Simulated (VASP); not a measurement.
# BaTiO3: X-ray absorption with a core hole, part 2 of 2

What does the core hole do to the absorption edge in BaTiO3? The cell has space group P4/mmm. Within 0.03 Å the cell has the higher symmetry Pm-3m, so small anisotropies below come from that deviation of the entry. The start is a cell from a database of measured crystal structures.

VASP 6.6.1, plane waves and PAW; the level of theory is named at each step.

Still holding for the runs below: This run has no spin polarisation, although Ti can carry a moment.

So far. Step 3 (K edge, Wyckoff site O e, full hole): The smoothed xx curve reaches a tenth of its top at about 523 eV.

## Step 4: K edge, Wyckoff site O e, no hole

This step: supercell core-hole method, PBE, no hole, no spin polarisation; plane waves and PAW (O, Ba_sv_GW, Ti_sv, O) (VASP 6.6.1).

With CLZ = 0 the final states feel no hole, which shows what the hole does. NBANDS covers the range above the edge.

The input, INCAR:

```
SYSTEM = BaTiO3
PREC = Accurate
ENCUT = 400
EDIFF = 1E-06
NELM = 100
ISMEAR = 0
SIGMA = 0.05
LREAL = .FALSE.
ALGO = Normal
GGA = PE
NBANDS = 120
LASPH = .TRUE.
LWAVE = .FALSE.
LCHARG = .FALSE.
KPAR = 2
ICORELEVEL = 2
CLNT = 1
CLN = 1
CLL = 0
CLZ = 0
CH_LSPEC = .TRUE.
CH_NEDOS = 1500
CH_SIGMA = 0.5
```

The input, POSCAR:

```
BaTiO3
1.0
   -3.9998000000      3.9998000000      0.0000000000
   -3.9998000000     -3.9998000000      0.0000000000
    3.9998000000      0.0000000000      4.0180000000
O Ba Ti O
1 2 2 5
Direct
    0.0000000000      0.5000000000      0.5000000000
    0.5000000000      0.5000000000      0.0000000000
    0.0000000000      0.0000000000      0.0000000000
    0.7500000000      0.2500000000      0.5000000000
    0.2500000000      0.7500000000      0.5000000000
    0.5000000000      0.0000000000      0.5000000000
    0.5000000000      0.5000000000      0.5000000000
    0.0000000000      0.0000000000      0.5000000000
    0.5000000000      0.0000000000      0.0000000000
    0.0000000000      0.5000000000      0.0000000000
```

The input, KPOINTS:

```
Automatic mesh
0
Gamma
3 3 3
0 0 0
```

PAW data sets: O, Ba_sv_GW, Ti_sv and O (PBE family, release 64).

Started as:

```
$ mpirun -np 8 vasp_std
```

Output:

```text
[banner, memory and clock lines left out]
running    8 mpi-ranks, on    1 nodes
 distrk:  each k-point on    4 cores,    2 groups
 distr:  one band on    1 cores,    4 groups

 POSCAR found type information on POSCAR O BaTiO
 POSCAR found :  4 types and      10 ions
 [... a notice as in an earlier step ...]

 LDA part: xc-table for (Slater+PW92), standard interpolation
 POSCAR, INCAR and KPOINTS ok, starting setup
 FFT: planning ... GRIDC
 FFT: planning ... GRID_SOFT
 FFT: planning ... GRID
 WAVECAR not read
 entering main loop
       N       E                     dE             d eps       ncg     rms          rms(c)
DAV:   1     0.896505330569E+03    0.89651E+03   -0.23278E+04  1920   0.619E+02
DAV:   2     0.218649131970E+02   -0.87464E+03   -0.76433E+03  1976   0.237E+02
DAV:   3    -0.956849006485E+02   -0.11755E+03   -0.11208E+03  2144   0.923E+01
DAV:   4    -0.105390273505E+03   -0.97054E+01   -0.94607E+01  3336   0.234E+01
DAV:   5    -0.105637474209E+03   -0.24720E+00   -0.24693E+00  2744   0.358E+00    0.320E+01
DAV:   6    -0.841348380987E+02    0.21503E+02   -0.18574E+01  2720   0.305E+01    0.126E+01
DAV:   7    -0.834664529962E+02    0.66839E+00   -0.68347E+00  2400   0.120E+01    0.935E+00
DAV:   8    -0.833122416053E+02    0.15421E+00   -0.61225E-01  2664   0.281E+00    0.757E+00
DAV:   9    -0.831543935730E+02    0.15785E+00   -0.15845E-01  2536   0.365E+00    0.275E+00
DAV:  10    -0.831089325793E+02    0.45461E-01   -0.20880E-01  2352   0.157E+00    0.175E+00
DAV:  11    -0.830687443963E+02    0.40188E-01   -0.80638E-03  2368   0.807E-01    0.445E-01
DAV:  12    -0.830695053136E+02   -0.76092E-03   -0.59867E-03  2864   0.335E-01    0.348E-01
DAV:  13    -0.830685437219E+02    0.96159E-03   -0.17967E-03  2400   0.201E-01    0.221E-01
DAV:  14    -0.830684239197E+02    0.11980E-03   -0.91233E-05  2792   0.568E-02    0.131E-01
DAV:  15    -0.830684065054E+02    0.17414E-04   -0.16252E-04  2584   0.347E-02    0.202E-02
DAV:  16    -0.830684116771E+02   -0.51717E-05   -0.85626E-06  2608   0.130E-02    0.218E-02
DAV:  17    -0.830684026873E+02    0.89898E-05   -0.39572E-06  2592   0.171E-02    0.135E-02
DAV:  18    -0.830684019079E+02    0.77941E-06   -0.97919E-07  2104   0.335E-03
   1 F= -.83068402E+02 E0= -.83068402E+02  d E =-.376559E-37
 Starting Core_Hole_Spec
 Ending Core_Hole_Spec
```

Elapsed: 60 s, on 8 MPI ranks of AMD EPYC 7R43, shared host; peak memory 1.2 GiB.

OUTCAR, selected parts (step 4):

```text
 Found      8 irreducible k-points:

   NELECT =      80.0000    total number of electrons

 the core state eigenenergies are
   1-  1s   -498.7031
   2-  1s -37234.6870  2s  -5872.1799  2p  -5263.3873  3s  -1227.7071  3p  -1032.6409
       3d   -749.5950  4s   -228.8626  4p   -165.9724  4d    -74.7190
   3-  1s -37234.6870  2s  -5872.1799  2p  -5263.3873  3s  -1227.7071  3p  -1032.6409
       3d   -749.5950  4s   -228.8626  4p   -165.9724  4d    -74.7190
   4-  1s  -4857.3317  2s   -526.3817  2p   -433.6345
   5-  1s  -4857.3317  2s   -526.3817  2p   -433.6345
   6-  1s   -498.7033
   7-  1s   -498.7032
   8-  1s   -498.7032
   9-  1s   -498.6898
  10-  1s   -498.6898

 E-fermi :   5.8509

 k-point     1 :       0.0000    0.0000    0.0000
  band No.  band energies     occupation
    ...
     36       5.2828      2.00000
     37       5.2828      2.00000
     38       5.3916      2.00000
     39       5.3916      2.00000
     40       5.4056      2.00000
     41       7.1663      0.00000
     42       7.1663      0.00000
     43       7.1745      0.00000
     44       9.2838      0.00000
     45       9.3176      0.00000
    ...

 k-point     2 :       0.3333    0.0000    0.0000
  band No.  band energies     occupation
    ...
     36       4.8025      2.00000
     37       4.8151      2.00000
     38       4.8683      2.00000
     39       4.8873      2.00000
     40       5.0896      2.00000
     41       7.9428      0.00000
     42       8.0048      0.00000
     43       8.0127      0.00000
     44       9.0734      0.00000
     45       9.0740      0.00000
    ...

  Total       -2.1027225     -2.1027913     -2.7858597      0.0000000     -0.0000000      0.0000000
  in kB      -26.2045115    -26.2053686    -34.7178915      0.0000000     -0.0000000      0.0000000
  external PRESSURE =     -29.0425905 kB  Pullay stress =       0.0000000 kB

 POSITION                                       TOTAL-FORCE (eV/Angst)
 -----------------------------------------------------------------------------------
      0.00000     -1.99990      2.00900        -0.000000      0.000000      0.000000
     -3.99980      0.00000      0.00000        -0.000000     -0.000000      0.000000
      0.00000      0.00000      0.00000        -0.000000     -0.000000      0.000000
     -1.99990      1.99990      2.00900         0.000059      0.000000     -0.000000
     -1.99990     -1.99990      2.00900        -0.000059      0.000000      0.000000
      0.00000      1.99990      2.00900        -0.000000      0.000000      0.000000
     -1.99990      0.00000      2.00900         0.000000      0.000000      0.000000
      1.99990      0.00000      2.00900        -0.000000      0.000000      0.000000
     -1.99990      1.99990      0.00000         0.000000      0.000000      0.000000
     -1.99990     -1.99990      0.00000        -0.000000      0.000000      0.000000
 -----------------------------------------------------------------------------------
    total drift:                               -0.000000     -0.000000     -0.000000

  FREE ENERGIE OF THE ION-ELECTRON SYSTEM (eV)
  ---------------------------------------------------
  free  energy   TOTEN  =       -83.0684019079 eV

  energy  without entropy=      -83.0684019079  energy(sigma->0) =      -83.06840191

[... 9 parts as in an earlier step ...]

[... 4 further parts left out ...]
```

This step gave:

* free energy (TOTEN): -83.0684 eV
* Fermi energy: 5.851 eV
* pressure: -2.904 GPa

The imaginary dielectric function times 10^5 has structure finer than the step of the table below, so its rows give means over 2.5 eV, whole bins alone (the curve runs from 519 to 564 eV). Peaks (eV: height): xx 526.90: 63.4, 537.05: 72.9; yy 523.51: 46.9, 529.33: 46.3, 531.66: 22.8, 533.35: 19.9, 537.05: 21.7, 543.61: 27.8, 550.69: 16.7; zz 523.51: 47.6, 529.33: 46.6, 531.66: 23.0, 537.16: 22.7, 543.50: 26.3, 550.59: 17.1.

Smoothed further by a Gaussian, to a width of roughly 1 to 1.2 eV in all; heights scale with one over the cell volume; the energy axis is the program's own, and the fall at its high end is where NBANDS ends. Table of imaginary dielectric function times 10^5 by photon energy; means over each step:

```tsv
photon energy (eV)	xx	yy	zz
520.0	0.00121	0.00904	0.00983
522.5	1.23	20.6	21.0
525.0	21.6	11.3	11.4
527.5	43.5	17.3	17.2
530.0	13.8	29.5	29.5
532.5	5.82	18.6	18.9
535.0	14.8	14.2	14.1
537.5	56.3	20.2	20.5
540.0	11.5	10.7	10.2
542.5	3.79	17.1	17.3
545.0	6.92	14.9	14.2
547.5	4.05	5.70	5.80
550.0	5.77	11.0	11.4
552.5	2.36	11.1	8.85
555.0	0.00692	0.0420	0.0234
557.5	0	0	0
```

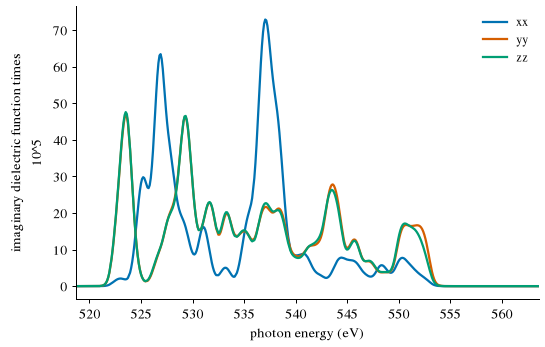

Imaginary dielectric function times 10^5 against photon energy.

The smoothed xx curve reaches a tenth of its top at about 524 eV.

## Step 5: Summary

This step: supercell core-hole method, PBE; plane waves and PAW (VASP 6.6.1).

Derived from the runs above.

Core-hole runs:

```tsv
site	hole	cost (core minutes)
O e	full hole	7.33
O e	no hole	8
```

## Step 6: Results

```
K edge of O e, full hole : xx reaches a tenth of its top at 523.45 eV on the program's axis; share within the next 5 eV of the next 20 eV: 39 %
K edge of O e, no hole   : xx reaches a tenth of its top at 524.18 eV on the program's axis; share within the next 5 eV of the next 20 eV: 39 %
```

What this shows: The O K edge, for light polarised along x, reaches a tenth of its top at 523.45 eV on the program's axis. That mark passes over any weaker pre-edge, and only dipole transitions enter. In the charged run (full hole) weight just under or at the onset may be a state bound to the hole or the highest filled band counted as a final state; this wasn't checked, so onset and share of that run are in doubt. Share of the first 20 eV of absorption that lies within 5 eV of the onset: 39 % with no hole and 39 % with full hole. Measured from each run's own onset, the share hardly changes. One site of the element was run (Wyckoff letter e). With 10 atoms and a 3×3×3 mesh the peak shapes still carry the imprint of the mesh, and the holes are close enough to feel one another. The fall at the high end is where NBANDS ends. The other core electrons stay frozen, so neither the program's energy axis nor the change of TOTEN is an excitation energy; spectra are aligned at the onset when set beside measurement. Not tabulated here, as repeats of values shown or as unfit to read for their mesh, reference level or band range: gaps (K edge, supercell without a hole); pressures of a box with vacuum or a charge (K edge); core levels (K edge).

[Lines on the potential files, build, host, timing and source positions are cut from VASP's logs without a mark.]

[Logs are printed without paths, hosts, clocks, repeated set-up lines and the standing remarks that a program may print on its own settings, such as how far it seeks lower states.]

[Hosts, paths, dates, database ids (printed as entryN), source tags and the programs' standing remarks are cut or masked in the printed files.]
